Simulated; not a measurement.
**Single-point calculation, with input and output: Ba₂N**

Ba₂N (3 atoms in the cell), computed with DFT PBEsol, scalar-relativistic, plane waves, PAW, no spin polarisation.

The structure derives from an entry of the Crystallography Open Database. It belongs to a series of runs on one base structure; here: atom 3 (N) moved by (-0.150, -0.300) A along y and z. Figures and captions count atoms from 1; the log counts them from 0 in places.

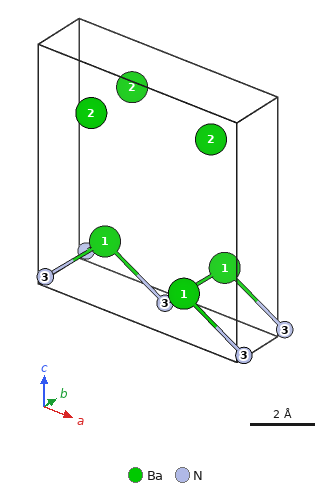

The structure as given in the input (ball-and-stick view of the cell 2 times as large as that of the calculation, set on its symmetry axes, seen slightly off an axis; atoms are numbered from 1 in the order of the input). An atom can appear more than once, as a periodic image. Near neighbours in the periodic cell (some may lie outside the picture): Ba has 3 N at 2.52 to 2.97 Å; N has 6 Ba at 2.52 to 2.97 Å.

Input file
```yaml
crystal:
  lattice:
    - [1.9953990947, 1.1520442045, 7.35967]
    - [-1.9953990947, 1.1520442045, 7.35967]
    - [0.0, -2.3040884089, 7.35967]
  atoms:
    - { symbol: Ba, position: [0.2669, 0.2669, 0.2669] }
    - { symbol: Ba, position: [0.7331, 0.7331, 0.7331] }
    - { symbol: "N", position: [-0.0352881219, -0.0352881219, 0.0298135466] }
basis:
  ecutwfc: 420
kpoints:
  mp_grid: { grid: [12, 12, 12] }
hamiltonian:
  xc: pbesol
scf:
  occupations: { method: gaussian, width: 0.15 }
output:
  forces: true
  stress: true
  eigenvalues: true
  write_density: true
  write_potential: true
  elf: true
  volumetric_format: npy
```

Command:
```bash
dft run input.yaml --threads 1 --pin off --max-ram 2560MiB --backend cpu --events-out ev --progress --plain --runs-dir out
```

The program's output
```
basis.fft_grid_basis auto: the FFT boxes are laid along the combinations [[1, -1, 0], [0, 1, 0], [0, -1, 1]] of the cell's own vectors, 3.991, 7.712 and 3.991 Å long. The dense box has 27×54×27 points. Along the cell's own vectors, as sized, it would have 54×54×54, 4.00 times as many. Of the 2 symmetry operations that the crystal satisfies within crystal.symmetry.tolerance (time reversal apart; of a slab, those that keep its plane) the dense box along the cell's own vectors carries 2, and the one as laid loses 1 of those. basis.fft_grid_basis: typed keeps the cell's own vectors: state it where this run's energies or levels are differenced outside the engine with another run's, or held beside a run that keeps those vectors. Those combinations have planes normal to reciprocal vector 3, as the cell's own vectors have. Each planar average written beside output.write_density, output.write_potential has a row for each plane of the box: 27. The volumetric files lie along those combinations, not along the cell's own vectors: a cube or XSF file states them, and fields.json those of NumPy files.
Engine: dft, aarch64-unknown-linux-gnu
Pseudopotentials: kind: paw
Pseudopotential: Ba, paw, valence charge 10, recommended cutoff 420 eV (normal), Ba.paw
Pseudopotential: N, paw, valence charge 5, recommended cutoff 420 eV (normal), N.paw
Functional definition: PBEsol
  exchange = pbesol_x
  correlation = pbesol_c
Crystal: 3 atoms, lattice volume = 101.510 Å³
Basis set: ecut = 420 eV, 1987 PW (Γ), FFT grids on a1−a2, a2, −a2+a3, exchange–correlation on 54×108×54 points (8 copies of the dense FFT grid, shifted against one another)
Bands: 17, of which v1, the nominal top of the filled ones, is band 13 counted from 1 (12 counted from 0)
Symmetry: 2 space group operations
Space group: Cm (ITA 8), of the structure as read, at distance tolerance 4.7e-5 Å
k-points: 476 of 1728 (time reversal used)
Non-local potential: Ba, projectors of the file, l = 0: 3, l = 1: 2, l = 2: 2, l = 3: 2
Non-local potential: N, projectors of the file, l = 0: 2, l = 1: 2, l = 2: 1
PAW form: soft (Blöchl's): semilocal exchange-correlation on the pseudo side does not see the compensation charge
PAW frozen core: Ba, regenerated for the run's functional, and the local potential with it (the file was generated under x = pbe(κ = 0.804, μ = 0.2195149727645171), c = pbe(β = 0.06672455060314922))
PAW frozen core: N, regenerated for the run's functional, and the local potential with it (the file was generated under x = pbe(κ = 0.804, μ = 0.2195149727645171), c = pbe(β = 0.06672455060314922))
PAW one-centre angular grid: Ba, 194 points (default); XC on 64 Gauss nodes
PAW one-centre angular grid: N, 110 points (default); XC on 64 Gauss nodes
Initial density: superposition of atomic densities (neutral atoms: chi_scale 0, normalization atom), corrected by the library's trained network
Initial wavefunctions: pseudopotential atomic-orbital guess
Functional: x = pbesol(κ = 0.804, μ = 0.12345679012345678), c = pbesol(β = 0.046)
SCF iter   1: F=—  HF=-12105.102078 eV  |F-HF|=—  |Δ(HF+E_count)|=         —  Δρ=1.27e-2  dr2=2.70e-1  ethr=1.77e-3  ⟨swp⟩=6.7  Hψ=49101  notcnv=0
preconditioner: auto → Kerker (q_TF=auto, 2.160 Å⁻¹)  [metal: Δε(μ)=0.001 eV  Ē_g=10.851 eV  σ=0.150 eV  W_gap=0.01  n_scr=22 (ndim 8)  ℏωp=16.9 eV  f_vac=0.000  D(μ)=2.19/eV (n_scr^D=16)]
SCF iter   2: F=—  HF=-12105.069021 eV  |F-HF|=—  |Δ(HF+E_count)|=   3.31e-2  Δρ=6.31e-3  dr2=4.15e-2  ethr=1.08e-3  ⟨swp⟩=2.0  Hψ=15592  notcnv=0  defer=8
SCF iter   3: F=—  HF=-12105.062676 eV  |F-HF|=—  |Δ(HF+E_count)|=   6.34e-3  Δρ=1.37e-3  dr2=2.80e-3  ethr=1.66e-4  ⟨swp⟩=2.0  Hψ=9597  notcnv=0  defer=8
SCF iter   4: F=—  HF=-12105.063071 eV  |F-HF|=—  |Δ(HF+E_count)|=   3.95e-4  Δρ=3.54e-4  dr2=3.04e-4  ethr=1.12e-5  ⟨swp⟩=2.5  Hψ=12860  notcnv=0  defer=8
SCF iter   5: F=—  HF=-12105.063107 eV  |F-HF|=—  |Δ(HF+E_count)|=   3.54e-5  Δρ=1.25e-4  dr2=5.85e-5  ethr=1.22e-6  ⟨swp⟩=2.1  Hψ=10128  notcnv=0  defer=8
SCF iter   6: F=—  HF=-12105.063111 eV  |F-HF|=—  |Δ(HF+E_count)|=   4.29e-6  Δρ=5.88e-5  dr2=1.30e-5  ethr=2.34e-7  ⟨swp⟩=2.5  Hψ=12785  notcnv=0  defer=7
SCF iter   7: F=—  HF=-12105.063109 eV  |F-HF|=—  |Δ(HF+E_count)|=   1.92e-6  Δρ=1.31e-5  dr2=7.34e-7  ethr=5.22e-8  ⟨swp⟩=2.0  Hψ=8892  notcnv=0  defer=7
SCF iter   8: F=-12105.063109 eV  HF=-12105.063109 eV  |F-HF|=8.63e-9  |Δ(HF+E_count)|=   1.04e-7  Δρ=2.92e-6  dr2=2.53e-8  ethr=4.00e-10  ⟨swp⟩=10.9  Hψ=68930  notcnv=0
SCF 1 converged in 8 iterations: F = -12105.063109 eV  dr2 = 2.53e-8
  greatest PAW one-centre occupation: 0.957 electrons in one spin orbital (limit 2), on the Ba atom at site 1 (counted from 0), in its partial waves of l = 0
```

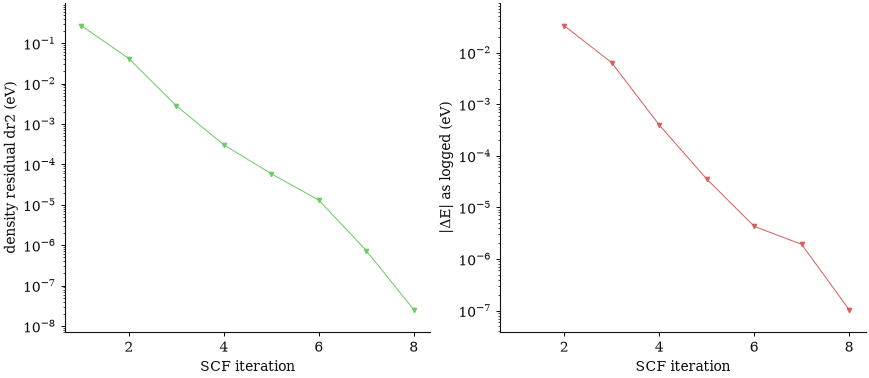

Convergence of the self-consistent field: density residual dr2 and size of the energy change against the SCF iteration. The residual falls at every step.

```
SCF converged after 8 iterations
Free energy (F): -12105.063109 eV
Harris-Foulkes:  -12105.063109 eV  (|F-HF|=8.63e-9)
Internal energy: -12105.039385 eV  (E = F + TS)
E sigma→0 (E₀):  -12105.051247 eV
Entropy (-TS):   -0.023724 eV (-7.908 meV/atom)
Fermi energy:    7.900380 eV
--- Per-component energies (eV) ---
  E_band       = -104.539057
  E_kinetic    = 466.592521
  E_local      = -1196.101726  (includes V_loc(G=0)·N_el)
  E_nonlocal   = 163.600732
  E_hartree    = 450.757795
  E_xc         = -393.578688
  E_vxc        = -347.780352  (∫ρ·V_xc dr)
  E_paw        = -10402.967271  (= ΣΔE_a)
  E_vpaw       = -92.362214  (= ΣTr[D̂ρ^β])
  E_aug_tail   = 0.000081  (compensation charges beyond the density's cutoff)
  E_ewald      = -1193.673794
  E_core_change = 0.330965  (= ΣΔE_core)
  E_smearing   = -0.023724  (= −TS)
  E_closure    = 0.000000  (closes the sum)
  Σ components = -12105.063109   (vs F -12105.063109, Δ=0.00e0)
--- Forces (eV/Å), atoms counted from 1 ---
  atom   1  Ba    -0.00000000    -0.36169542    -0.86962658
  atom   2  Ba    -0.00000000     0.07609278    -0.56585149
  atom   3  N      0.00000000     0.28560450     1.43549805
  max |Σ_I F_I| component: 2.00e-5 eV/Å
--- Stress (GPa, compression-positive) ---
        0.804300      -0.000000       0.000000
       -0.000000      -0.619501       0.883853
        0.000000       0.883853       0.421591
  P = ⅓ Tr σ = 0.2021 GPa (2.021 kbar)
--- Band table (eV; the first three rows and the last of 476) ---
  k-point 0: bands = ["-20.4676", "-19.3400", "-6.5768", "-5.2468", "-5.2314", "-4.7969", "-4.1786", "-4.1623", "-2.8523", "5.1173", "5.9203", "6.0040", "6.5688", "8.9981", "10.2105", "10.3379", "10.7751"]
  k-point 1: bands = ["-20.4595", "-19.3316", "-6.5640", "-5.3270", "-5.2650", "-4.7908", "-4.2884", "-4.1965", "-2.7778", "5.2343", "5.7848", "6.0459", "6.8319", "8.9795", "10.0085", "10.4480", "10.7200"]
  k-point 2: bands = ["-20.4372", "-19.3084", "-6.5414", "-5.5413", "-5.3141", "-4.8465", "-4.5092", "-4.2447", "-2.6585", "5.4433", "5.7855", "6.1526", "7.2261", "8.8412", "9.7697", "10.6765", "10.7462"]
  k-point 475: bands = ["-20.4669", "-19.3411", "-6.5180", "-5.2463", "-5.2314", "-4.9121", "-4.1794", "-4.1637", "-2.8033", "5.0735", "5.9260", "6.0108", "7.2812", "8.2773", "10.0532", "10.3361", "10.3834"]
```

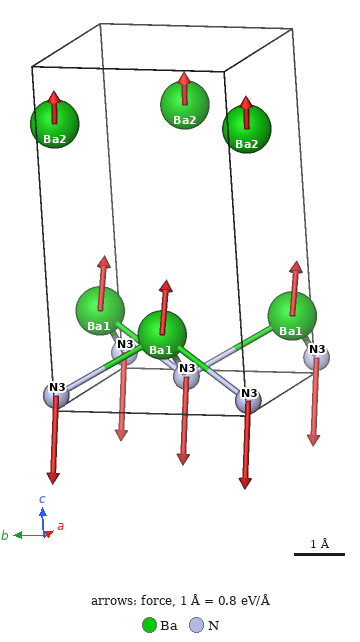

Forces on the atoms as red arrows (ball-and-stick view of the cell 2 times as large as that of the calculation, set on its symmetry axes, seen at an oblique angle; atoms are numbered from 1 in the order of the input). The largest act on N3 (1.46 eV/Å); Ba1 (0.94 eV/Å); Ba2 (0.57 eV/Å). The geometry is not a stationary point of this energy.

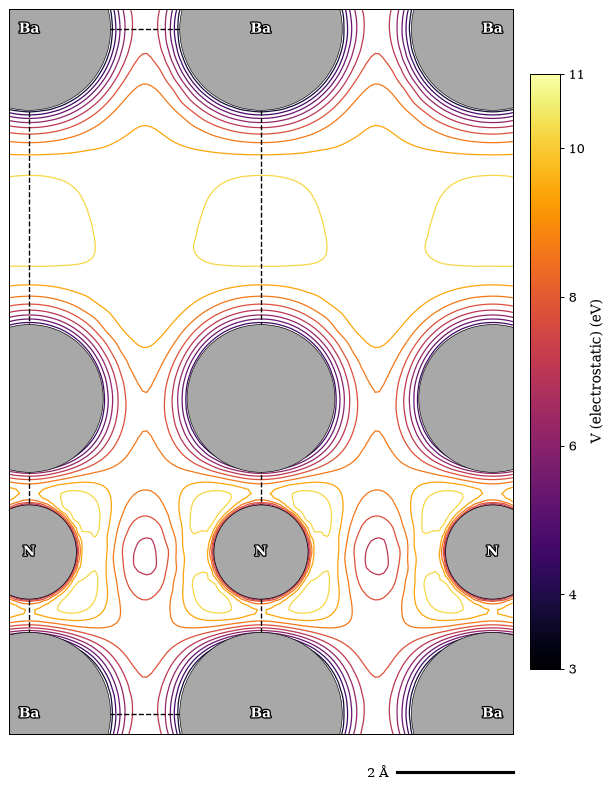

Electrostatic potential energy of an electron on the (101) plane of the conventional cell. Grey discs, where drawn, cover atomic cores. Atoms in the plane: Ba and N. Outside the cores the potential energy rises away from the atoms and is highest about 1.2 Å from the nearest atoms; outside the discs it spans about 8 eV, and its zero is arbitrary. The fields are those of the smooth PAW valence density.

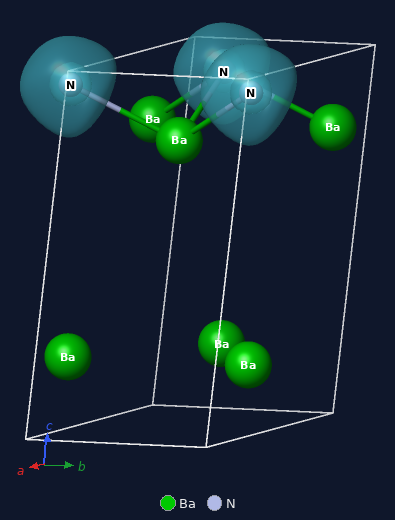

Isosurface of the ELF at 0.7 (cyan), seen slightly off an axis. Core shells and regions of very low density are left out. Sticks mark near contacts. The outline is the cell set on symmetry axes. Along the contacts the grid gives the following. Ba–N (2.52 Å): the ELF is about 0.25 at the midpoint; a polar contact without a shared pair, in a metal. Ba–N (2.72 Å): the ELF is about 0.15 at the midpoint (a polar contact without a shared pair, in a metal).

Key numbers

| quantity | value |
| --- | --- |
| outcome | converged |
| space group (tolerance 0.01 Å) | Cm (8) |
| electrons treated | 25 |
| free energy | −12105.0631 eV |
| Fermi energy | 7.900 eV |
| gap on the k-point mesh | none (metallic) |
| pressure | 0.20 GPa |
| largest force (length of the vector) | 1.464 eV/Å |
| hardware | 1 thread of Arm Neoverse V1, 24 GiB of memory available, shared host |
| wall time | 1.9 min |
| peak memory | 0.9 GiB |

Notes

The cell holds an odd number of electrons but the run has no spin polarisation, so a band is left half filled.
